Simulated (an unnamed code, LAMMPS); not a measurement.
# Amorphous 64SiO2-25Y2O3-11Al2O3 (mol %) (164 atoms): from LDA to hybrid functionals

What does exact exchange change in amorphous 64SiO2-25Y2O3-11Al2O3 (mol %) (164 atoms)?

Method: Kohn-Sham DFT, PBE, PAW (set soft_2), plane waves, in the unnamed code.

### 1. Set-up

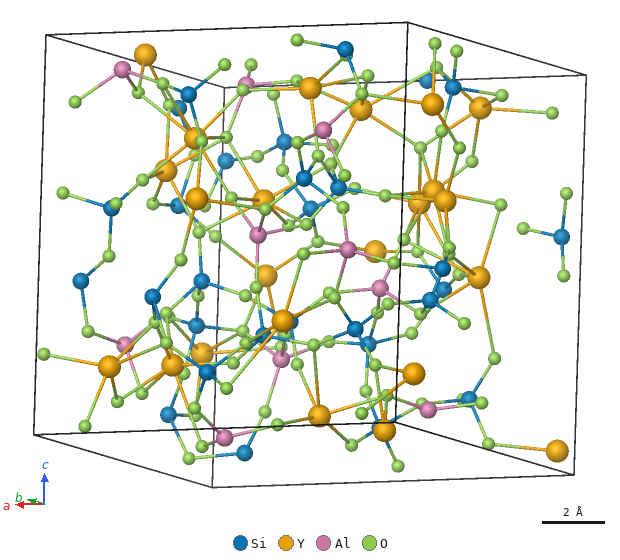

The cell as given, from a free direction (silicon blue, yttrium orange, aluminium pink, oxygen green). Bonds to atoms that aren't drawn are left out. Some periodic images of atoms are drawn too.

The cell holds 164 atoms: 28 Si, 22 Y, 10 Al and 104 O. Its edges and angles: a = 13.034 Å, b = 13.034 Å, c = 13.034 Å, α = 90.0°, β = 90.0°, γ = 90.0°. 164 atoms (28 Si, 22 Er, 10 Al, 104 O) placed at random at 4.5 g/cm³, melted at 5000 K for 10 ps at fixed volume with the Morse and Coulomb pair potential with partial charges (Pedone, Malavasi, Menziani, Cormack and Segre, J. Phys. Chem. B 110, 11780 (2006)). Quenched from 5000 K to 300 K at 1000 K/ps and fixed volume, held 10 ps at zero pressure, then minimised at fixed cell. Then Er was replaced by Y and the cell scaled by 1.01 (the potential has no terms for the new elements, so the cell is a start for a DFT relaxation).

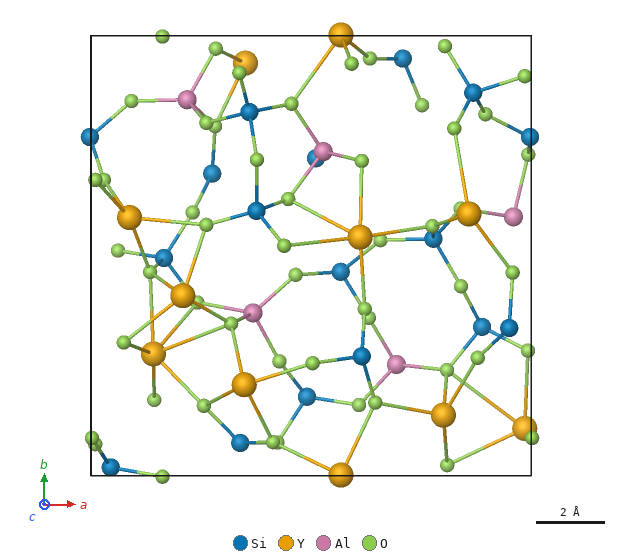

A slice 6 Å thick through the middle of the cell. Bonds to atoms that aren't drawn are left out.

Before any run, some limits are plain. The quench rate of 1000 K/ps is many orders above laboratory rates, so the cell is likely richer in defects and strain than a real sample. The starting topology of bonds comes from the classical model, and needn't be the one that DFT or experiment would give. Sampling is at Γ alone, for a cell whose shortest periodic width is 13 Å.

### 2. How the cell was made

A classical potential supplies the starting structure, since it reaches far longer times than DFT.

This step: classical MD, Morse and Coulomb pair potential with partial charges (Pedone, Malavasi, Menziani, Cormack and Segre, J. Phys. Chem. B 110, 11780 (2006)) (LAMMPS 22 Jul 2025 - Update 4).

Input file in.lmp:

```
# melt-quench of Si28Er22Al10O104
units metal
atom_style charge
boundary p p p
region box block 0 13.3129 0 13.3129 0 13.3129
create_box 4 box
mass 1 28.0850   # Si
mass 2 167.2590   # Er
mass 3 26.9815   # Al
mass 4 15.9990   # O
create_atoms 1 random 28 422297 NULL overlap 1.5 maxtry 2000
create_atoms 2 random 22 422304 NULL overlap 1.5 maxtry 2000
create_atoms 3 random 10 422311 NULL overlap 1.5 maxtry 2000
create_atoms 4 random 104 422318 NULL overlap 1.5 maxtry 2000
pair_style hybrid/overlay pedone 5.5 coul/long 8.0
pair_coeff * * coul/long
pair_coeff 1 4 pedone 0.340554 2.006700 2.100000 1   # Si-O
pair_coeff 2 4 pedone 0.040448 2.294078 2.837722 3   # Er-O
pair_coeff 3 4 pedone 0.361581 1.900442 2.164818 0.9   # Al-O
pair_coeff 4 4 pedone 0.042395 1.379316 3.618701 22   # O-O
set type 1 charge 2.4
set type 2 charge 1.8
set type 3 charge 1.8
set type 4 charge -1.2
kspace_style pppm 1.0e-4
neigh_modify delay 0 every 1 check yes
thermo_style custom step time temp pe press density
thermo_modify norm yes
timestep 0.002
thermo 100
min_style cg
minimize 1e-4 1e-4 200 2000
reset_timestep 0
velocity all create 5000 422298 mom yes dist gaussian
# [... 14 lines left out ...]
thermo 1666
fix md all npt temp 300 300 0.2 iso 0 0 2
run 5000 post no
unfix md
thermo 100
min_style cg
minimize 0 1e-3 2000 20000
write_dump all custom glass.dump id type xs ys zs modify sort id
```

Started as:

```
lmp -in in.lmp -log none -nocite
```

Numbers of over 12 decimals in the logs are rounded to 6 here.

The program printed:

```text
LAMMPS (22 Jul 2025 - Update 4)
Created orthogonal box = (0 0 0) to (13.3129 13.3129 13.3129)
Created 28 atoms
Created 22 atoms
Created 10 atoms
Created 104 atoms
PPPM initialization ...
  G vector (1/distance) = 0.38455075
  grid = 15 15 15
  estimated relative force accuracy = 5.1709142e-05
   Step          Time           Temp          PotEng         Press         Density
         0   0              0             -3.7964293      609466.98      4.5039826
       100   0.2            0             -14.579017     -18439.179      4.5039826
Minimization stats:
  Stopping criterion = energy tolerance
[... 37 lines left out ...]
     13328   26.656         315.17733     -14.7165       -2702.5757      4.9548165
     13350   26.7           288.36321     -14.712277     -710.98504      4.9449204
   Step          Time           Temp          PotEng         Press         Density
     13350   26.7           288.36321     -14.712276     -709.7728       4.9449204
     13369   26.738         288.36321     -14.753353     -6201.9687      4.9449204
Minimization stats:
  Stopping criterion = linesearch alpha is zero
  Energy initial, next-to-last, final =
     -14.7122755417049  -14.7533530011841  -14.7533530011841
  Force two-norm initial, final = 16.177423 0.68589053
  Iterations, force evaluations = 19 69
```

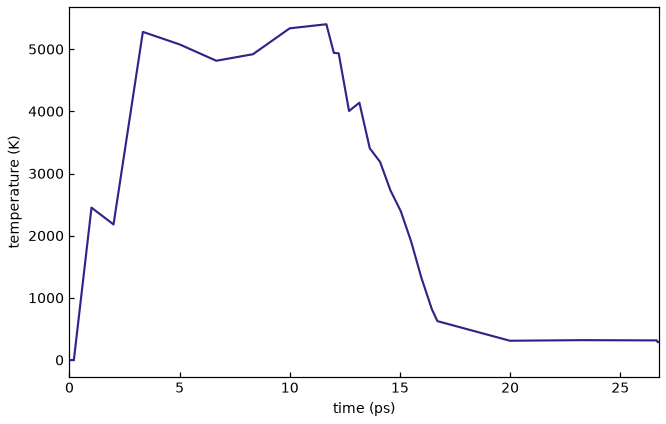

Temperature, plotted against time.

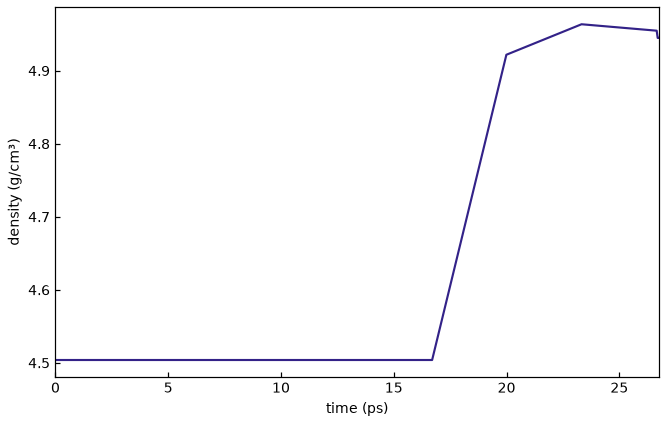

Density, plotted against time.

### 3. Plane-wave single point

This run is the reference for what follows, at a cutoff of 420 eV.

Input file input.yaml:

```yaml
crystal:
  lattice:
    - [13.03386, 0.0, 0.0]
    - [0.0, 13.03386, 0.0]
    - [0.0, 0.0, 13.03386]
  atoms:
    - { symbol: Si, position: [0.73372, 0.19079, 0.83055] }
    - { symbol: Si, position: [0.96764, 0.32004, 0.13888] }
    - { symbol: Si, position: [0.42131, 0.03568, 0.99508] }
    - { symbol: Si, position: [0.95065, 0.07911, 0.8045] }
    - { symbol: Si, position: [0.61531, 0.27144, 0.64915] }
    - { symbol: Si, position: [0.14386, 0.44878, 0.91471] }
    - { symbol: Si, position: [0.95028, 0.3355, 0.65898] }
    - { symbol: Si, position: [0.27544, 0.68624, 0.28305] }
    - { symbol: Si, position: [0.21835, 0.9033, 0.952] }
    - { symbol: Si, position: [0.56559, 0.92031, 0.15308] }
    - { symbol: Si, position: [0.41382, 0.25558, 0.09855] }
    - { symbol: Si, position: [0.70856, 0.94771, 0.34256] }
    - { symbol: Si, position: [0.88853, 0.33807, 0.35658] }
    - { symbol: Si, position: [0.51122, 0.72121, 0.26984] }
    - { symbol: Si, position: [0.49081, 0.1793, 0.31847] }
    - { symbol: Si, position: [0.37612, 0.60159, 0.65138] }
    - { symbol: Si, position: [0.56739, 0.46317, 0.34045] }
    - { symbol: Si, position: [0.35998, 0.8262, 0.64393] }
    - { symbol: Si, position: [0.60691, 0.98654, 0.84026] }
    - { symbol: Si, position: [0.93274, 0.38523, 0.8954] }
    - { symbol: Si, position: [0.21421, 0.16414, 0.17458] }
    - { symbol: Si, position: [0.86854, 0.87008, 0.57963] }
    - { symbol: Si, position: [0.33913, 0.07442, 0.46413] }
    - { symbol: Si, position: [0.99745, 0.76947, 0.41471] }
    - { symbol: Si, position: [0.77811, 0.53832, 0.43785] }
    - { symbol: Si, position: [0.16581, 0.49456, 0.37706] }
    - { symbol: Si, position: [0.75211, 0.3232, 0.03601] }
    - { symbol: Si, position: [0.04493, 0.01884, 0.59431] }
    - { symbol: "Y", position: [0.34821, 0.20667, 0.66379] }
    - { symbol: "Y", position: [0.20877, 0.4089, 0.6624] }
    - { symbol: "Y", position: [0.82343, 0.94525, 0.17191] }
    - { symbol: "Y", position: [0.14197, 0.27666, 0.46168] }
    [... 126 atom lines left out ...]
    - { symbol: O, position: [0.83856, 0.12901, 0.80593] }
    - { symbol: O, position: [0.80939, 0.02403, 0.34236] }
    - { symbol: O, position: [0.00969, 0.07147, 0.48902] }
    - { symbol: O, position: [0.26206, 0.56981, 0.6315] }
    - { symbol: O, position: [0.59221, 0.93611, 0.72927] }
    - { symbol: O, position: [0.83984, 0.60688, 0.35091] }
kpoints:
  mp_grid: { grid: [1, 1, 1] }
hamiltonian:
  xc: pbe
scf:
  occupations: { method: fermi_dirac, width: 0.05 }
output:
  forces: true
  stress: true
  populations: true
  dos:
    method: { smearing: { sigma: 0.08 } }
    de: 0.1
    projected: { site_lists: { Al: [Al], O: [O], Si: [Si], "Y": ["Y"] } }
  eigenvalues: true
  write_density: true
  write_potential: true
  volumetric_format: npy
```

Started as:

```
dft run input.yaml --threads 4 --pin off --max-ram 15872MiB --backend cpu --events-out ev --progress --plain --runs-dir out
```

The program printed:

```text
Engine: dft, aarch64-unknown-linux-gnu
Pseudopotentials: kind: paw
Pseudopotential: Si, paw, valence charge 4, recommended cutoff 420 eV (normal), Si.paw
Pseudopotential: Y, paw, valence charge 11, recommended cutoff 420 eV (normal), Y.paw
Pseudopotential: Al, paw, valence charge 3, recommended cutoff 420 eV (normal), Al.paw
Pseudopotential: O, paw, valence charge 6, recommended cutoff 420 eV (normal), O.paw
[... 5 lines on functional and potentials left out ...]
Crystal: 164 atoms, lattice volume = 2214.212 Å³
Basis set: ecut = 420 eV, 43387 PW (Γ), exchange–correlation on 180×180×180 points (8 copies of the dense FFT grid, shifted against one another)
Bands: 668, of which v1, the nominal top of the filled ones, is band 504 counted from 1 (503 counted from 0)
Symmetry: 1 space group operations
Space group: P1 (ITA 1), of the structure as read, at distance tolerance 1.3e-4 Å
k-points: 1
[... 9 lines on functional and potentials left out ...]
Initial density: superposition of atomic densities (neutral atoms: chi_scale 0, normalization atom), corrected by the library's trained network
Initial wavefunctions: pseudopotential atomic-orbital guess
Functional: x = pbe(κ = 0.804, μ = 0.219515), c = pbe(β = 0.066725)
SCF iter   1: F=—  HF=-167085.403044 eV  |F-HF|=—  |Δ(HF+E_count)|=         —  Δρ=2.59e-3  dr2=2.12e-1  ethr=1.77e-3  ⟨swp⟩=6.0  Hψ=2781  notcnv=0  defer=24
preconditioner: auto → Resta (q_TF=auto, 2.393 Å⁻¹)  ε∞=3.5  [insulator: Δε(μ)=3.099 eV  Ē_g=15.380 eV  σ=0.050 eV  W_gap=1.00  n_scr=484 (ndim 8)  ℏωp=24.5 eV  f_vac=0.088  D(μ)=0.00/eV (n_scr^D=0)  ε∞_Penn≈3.5]
SCF iter   2: F=—  HF=-167085.389944 eV  |F-HF|=—  |Δ(HF+E_count)|=   1.31e-2  Δρ=1.41e-3  dr2=4.86e-2  ethr=2.10e-5  ⟨swp⟩=2.0  Hψ=1251  notcnv=0  defer=117
SCF iter   3: F=—  HF=-167085.391570 eV  |F-HF|=—  |Δ(HF+E_count)|=   1.63e-3  Δρ=6.37e-4  dr2=1.36e-2  ethr=4.82e-6  ⟨swp⟩=2.0  Hψ=836  notcnv=0  defer=117
SCF iter   4: F=—  HF=-167085.391449 eV  |F-HF|=—  |Δ(HF+E_count)|=   1.22e-4  Δρ=2.07e-4  dr2=1.07e-3  ethr=1.35e-6  ⟨swp⟩=2.0  Hψ=837  notcnv=0  defer=117
SCF iter   5: F=—  HF=-167085.391631 eV  |F-HF|=—  |Δ(HF+E_count)|=   1.82e-4  Δρ=1.44e-4  dr2=4.01e-4  ethr=1.06e-7  ⟨swp⟩=2.0  Hψ=846  notcnv=0  defer=117
SCF iter   6: F=—  HF=-167085.391638 eV  |F-HF|=—  |Δ(HF+E_count)|=   7.01e-6  Δρ=4.23e-5  dr2=4.09e-5  ethr=3.98e-8  ⟨swp⟩=2.0  Hψ=846  notcnv=0  defer=117
SCF iter   7: F=—  HF=-167085.392829 eV  |F-HF|=—  |Δ(HF+E_count)|=   1.19e-3  Δρ=1.90e-5  dr2=7.53e-6  ethr=4.05e-9  ⟨swp⟩=2.0  Hψ=1162  notcnv=0  defer=160
SCF iter   8: F=—  HF=-167085.392833 eV  |F-HF|=—  |Δ(HF+E_count)|=   3.61e-6  Δρ=9.53e-6  dr2=1.91e-6  ethr=7.47e-10  ⟨swp⟩=2.0  Hψ=866  notcnv=0  defer=160
SCF iter   9: F=—  HF=-167085.392834 eV  |F-HF|=—  |Δ(HF+E_count)|=   1.03e-6  Δρ=2.64e-6  dr2=1.76e-7  ethr=1.89e-10  ⟨swp⟩=2.0  Hψ=837  notcnv=0  defer=160
SCF iter  10: F=-167085.392834 eV  HF=-167085.392834 eV  |F-HF|=1.33e-8  |Δ(HF+E_count)|=   1.80e-7  Δρ=1.86e-6  dr2=6.87e-8  ethr=9.92e-12  ⟨swp⟩=18.0  Hψ=5430  notcnv=0
SCF 1 converged in 10 iterations: F = -167085.392834 eV  dr2 = 6.87e-8
  greatest PAW one-centre occupation: 0.994 electrons in one spin orbital (limit 2), on the Y atom at site 29 (counted from 0), in its partial waves of l = 0
SCF converged after 10 iterations
Free energy (F): -167085.392834 eV
Harris-Foulkes:  -167085.392834 eV  (|F-HF|=1.33e-8)
Internal energy: -167085.392834 eV  (E = F + TS)
E sigma→0 (E₀):  -167085.392834 eV
Fermi energy:    7.653003 eV
--- Per-component energies (eV) ---
  E_band       = -4690.975257
  E_kinetic    = 26683.691539
  E_local      = -62905.814132  (includes V_loc(G=0)·N_el)
  E_nonlocal   = 6852.535954
  E_hartree    = 22821.918492
  E_xc         = -13530.689333
  E_vxc        = -15902.120545  (∫ρ·V_xc dr)
  E_paw        = -97692.514413  (= ΣΔE_a)
  E_vpaw       = -5063.357933  (= ΣTr[D̂ρ^β])
  E_aug_tail   = 0.262264  (compensation charges beyond the density's cutoff)
  E_ewald      = -49314.783206
  E_smearing   = -0.000000  (= −TS)
  E_closure    = 0.000000  (closes the sum)
  Σ components = -167085.392834   (vs F -167085.392834, Δ=0.00e0)
--- Forces (eV/Å), atoms counted from 1 ---
  atom   1  Si    -0.24162076    -0.43639941     0.17753139
  atom   2  Si     0.23345595    -1.03300729     0.10434186
  atom   3  Si     0.93996839    -0.28813765     0.67019094
  atom   4  Si     0.08296006    -0.52746180    -0.16268718
  atom   5  Si     0.19879178    -0.60324183     0.47550065
  atom   6  Si    -0.70389895    -0.41580128     0.01345348
  atom   7  Si     1.05447192     0.43927572     0.99251898
  atom   8  Si    -0.40385724     0.57425463    -0.29514813
  atom   9  Si     0.01010110    -0.30238331    -0.39365475
  atom  10  Si     0.21258666    -0.86780185     0.15036502
  atom  11  Si    -0.68549348    -1.48233421     1.16297708
  atom  12  Si     0.72278181    -0.31852495    -1.91192508
  atom  13  Si    -0.09438936     0.12298032    -1.53409988
  atom  14  Si    -0.41197024     1.07659038     0.57374476
[...]
atom 163  O     -0.45919881    -0.64981617    -1.04195177
  atom 164  O      0.17246274     0.47622552    -0.30703178
  max |Σ_I F_I| component: 2.12e-4 eV/Å
--- Stress (GPa, compression-positive) ---
        0.889524      -0.369728      -0.173103
       -0.369729       2.081588       1.008203
       -0.173097       1.008205      -0.814954
  P = ⅓ Tr σ = 0.7187 GPa (7.187 kbar)
--- Band table (eV) ---
  k-point 0: bands = ["-36.1564", "-36.1342", "-35.9578", "-35.8602", [... 652 levels ...], "14.2210", "14.2447", "14.2647", "14.3021", "14.3222", "14.3506", "14.3926", "14.3949", "14.4446", "14.4595", "14.4961", "14.5155"]
--- Löwdin populations: 164 sites ---
  site symbol       q [e]
     0     Si      2.2241
     1     Si      2.2801
     2     Si      2.2175
[...]
163      O      6.7782
  spilling = 0.008673 (of n_electrons = 1008.000000)
```

It took 99 s on 4 threads of Arm Neoverse V1, shared host; peak memory 3.8 GiB; 6.4 min of CPU time.

The column dr2 measures how far the density is from self-consistency, as an energy; F and HF (Harris–Foulkes) agree once it is small.

Numbers from this run:

```yaml
free_energy: -167085.3928 eV
free_energy_per_atom: -1018.8134 eV/atom
scf_cycles: 10
pressure: 0.7187 GPa
r_m_s_force_component: 0.7427 eV/Å
longest_force: 3.115 eV/Å
fermi_energy: 7.653 eV
spacing_of_highest_filled_and_lowest_empty_level: 2.903 eV
spilling_of_the_projection: 0.008673
```

The r.m.s. force component of 0.74 eV/Å and the pressure of 0.72 GPa set the scale for the differences below.

[end of part 1 of 3]

[Logs are printed without paths, hosts, clocks, repeated set-up lines and the standing remarks that a program may print on its own settings, such as how far it seeks lower states.]

[Hosts, paths, dates, database ids (printed as entryN), source tags and the programs' standing remarks are cut or masked in the printed files.]
